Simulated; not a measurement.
**Run report: Al$_{16}$SiN$_{16}$, geometry relaxation (part 1 of 5)**

Al$_{16}$SiN$_{16}$ (slab, 33 atoms in the cell), computed with DFT PBE, scalar-relativistic, plane waves, PAW, PAW set soft_1, spin-polarised.

The structure derives from an entry of the Crystallography Open Database. The input holds or restrains some coordinates. Forces given for the steps count only the free coordinates. Figures and captions count atoms from 1; the log counts them from 0 in places.

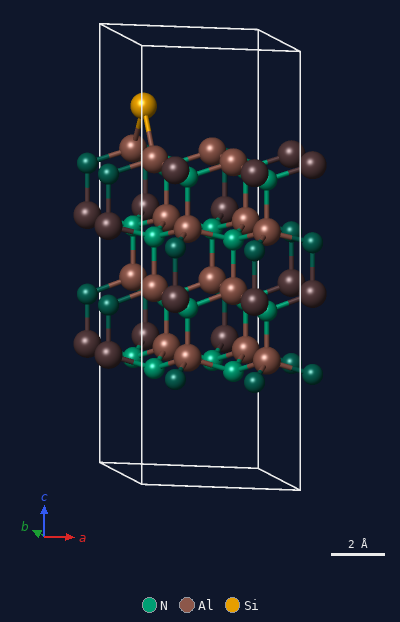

**Figure 1.** The structure as given in the input (ball-and-stick view of the cell of the calculation, with the vacuum cut short, seen slightly off an axis; neighbours outside the cell are drawn fainter). An atom can appear more than once, as a periodic image.

The input:
```yaml
crystal:
  lattice:
    - [6.2595366893, 0.0, 0.0]
    - [-3.1297683446, 5.4209177888, 0.0]
    - [0.0, 0.0, 23.5626209146]
  atoms:
    - { symbol: "N", position: [0.1666666667, 0.3333333333, 0.1697604021] }
    - { symbol: "N", position: [0.1666666667, 0.8333333333, 0.1697604021] }
    - { symbol: "N", position: [0.6666666667, 0.3333333333, 0.1697604021] }
    - { symbol: "N", position: [0.6666666667, 0.8333333333, 0.1697604021] }
    - { symbol: Al, position: [0.3333333333, 0.1666666667, 0.1949840282] }
    - { symbol: Al, position: [0.3333333333, 0.6666666667, 0.1949840282] }
    - { symbol: Al, position: [0.8333333333, 0.1666666667, 0.1949840282] }
    - { symbol: Al, position: [0.8333333333, 0.6666666667, 0.1949840282] }
    - { symbol: "N", position: [0.3333333333, 0.1666666667, 0.276227829] }
    - { symbol: "N", position: [0.3333333333, 0.6666666667, 0.276227829] }
    - { symbol: "N", position: [0.8333333333, 0.1666666667, 0.276227829] }
    - { symbol: "N", position: [0.8333333333, 0.6666666667, 0.276227829] }
    - { symbol: Al, position: [0.1666666667, 0.3333333333, 0.3014514551] }
    - { symbol: Al, position: [0.1666666667, 0.8333333333, 0.3014514551] }
    - { symbol: Al, position: [0.6666666667, 0.3333333333, 0.3014514551] }
    - { symbol: Al, position: [0.6666666667, 0.8333333333, 0.3014514551] }
    - { symbol: "N", position: [0.1666666667, 0.3333333333, 0.385099471] }
    - { symbol: "N", position: [0.1666666667, 0.8333333333, 0.385099471] }
    - { symbol: "N", position: [0.6666666667, 0.3333333333, 0.385099471] }
    - { symbol: "N", position: [0.6666666667, 0.8333333333, 0.385099471] }
    - { symbol: Al, position: [0.3333333333, 0.1666666667, 0.4057058484] }
    - { symbol: Al, position: [0.3333333333, 0.6666666667, 0.4057058484] }
    - { symbol: Al, position: [0.8333333333, 0.1666666667, 0.4057058484] }
    - { symbol: Al, position: [0.8333333333, 0.6666666667, 0.4057058484] }
    - { symbol: "N", position: [0.3333333333, 0.1666666667, 0.4903967409] }
    - { symbol: "N", position: [0.3333333333, 0.6666666667, 0.4903967409] }
    - { symbol: "N", position: [0.8333333333, 0.1666666667, 0.4903967409] }
    - { symbol: "N", position: [0.8333333333, 0.6666666667, 0.4903967409] }
    - { symbol: Al, position: [0.1666666667, 0.3333333333, 0.5119388441] }
    - { symbol: Al, position: [0.1666666667, 0.8333333333, 0.5119388441] }
    - { symbol: Al, position: [0.6666666667, 0.3333333333, 0.5119388441] }
    - { symbol: Al, position: [0.6666666667, 0.8333333333, 0.5119388441] }
    - { symbol: Si, position: [0.1666666667, 0.5833333333, 0.5902267241], spin: 2.0 }
basis:
  ecutwfc: 420
kpoints:
  mp_grid: { grid: [6, 6, 1] }
hamiltonian:
  xc: pbe
  pseudopotentials: { kind: paw, paw: { folder: soft_1 } }
scf:
  occupations: { method: gaussian, width: 0.05 }
output:
  forces: true
  eigenvalues: true
  populations: true
magnetization:
  spin_polarized: true
relax:
  adjacent_minimum: "off"
  f_tol: 0.025
  max_steps: 16
  constraints:
    - { sites: [0, 1, 2, 3, 4, 5, 6, 7, 8, 9, 10, 11, 12, 13, 14, 15, 16, 17, 18, 19, 20, 21, 22, 23, 24, 25, 26, 27, 28, 29, 30, 31] }
    - { sites: [32], fix: xy }
efield:
  axis: 3
  dipole_correction: true
  ramp_width: 0.04
```

Run on 4 threads of Arm Neoverse V2, 24 GiB of memory available, shared host.

Launched with:
```bash
dft run input.yaml --threads 4 --pin off --max-ram 12288MiB --backend cpu --events-out ev --progress --plain --runs-dir out
```

Log:
```
Engine: dft, aarch64-unknown-linux-gnu
Pseudopotentials: kind: paw
Pseudopotential: N, paw, valence charge 5, recommended cutoff 420 eV (normal), [file]
Pseudopotential: Al, paw, valence charge 3, recommended cutoff 420 eV (normal), [file]
Pseudopotential: Si, paw, valence charge 4, recommended cutoff 420 eV (normal), [file]
Functional definition: PBE
  parameter kappa = 0.804
  parameter beta = 0.06672455060314922
  exchange = pbe_x(kappa = kappa, mu = beta*pi^2/3)
  correlation = pbe_c(beta = beta)
Crystal: 33 atoms, lattice volume = 799.537 Å³
Basis set: ecut = 420 eV, 15643 PW (Γ), exchange–correlation on 90×90×320 points (8 copies of the dense FFT grid, shifted against one another)
Bands: 100, of which v1, the nominal top of the filled ones, is band 66 counted from 1 (65 counted from 0)
Symmetry: 2 space group operations
k-points: 13 of 36 (time reversal used)
Non-local potential: N, projectors of the file, l = 0: 2, l = 1: 2, l = 2: 1
Non-local potential: Al, projectors of the file, l = 0: 2, l = 1: 2, l = 2: 1
Non-local potential: Si, projectors of the file, l = 0: 2, l = 1: 2, l = 2: 1
PAW form: soft (Blöchl's): semilocal exchange-correlation on the pseudo side does not see the compensation charge
PAW one-centre angular grid: N, 110 points (default); XC on 64 Gauss nodes
PAW one-centre angular grid: Al, 110 points (default); XC on 64 Gauss nodes
PAW one-centre angular grid: Si, 110 points (default); XC on 64 Gauss nodes
Initial density: superposition of atomic densities (neutral atoms: chi_scale 0, normalization atom)
Starting moments: Σ|m| = 2 μB on 1 of 33 sites
Initial wavefunctions: pseudopotential atomic-orbital guess
Functional: x = pbe(κ = 0.804, μ = 0.2195149727645171), c = pbe(β = 0.06672455060314922)
```
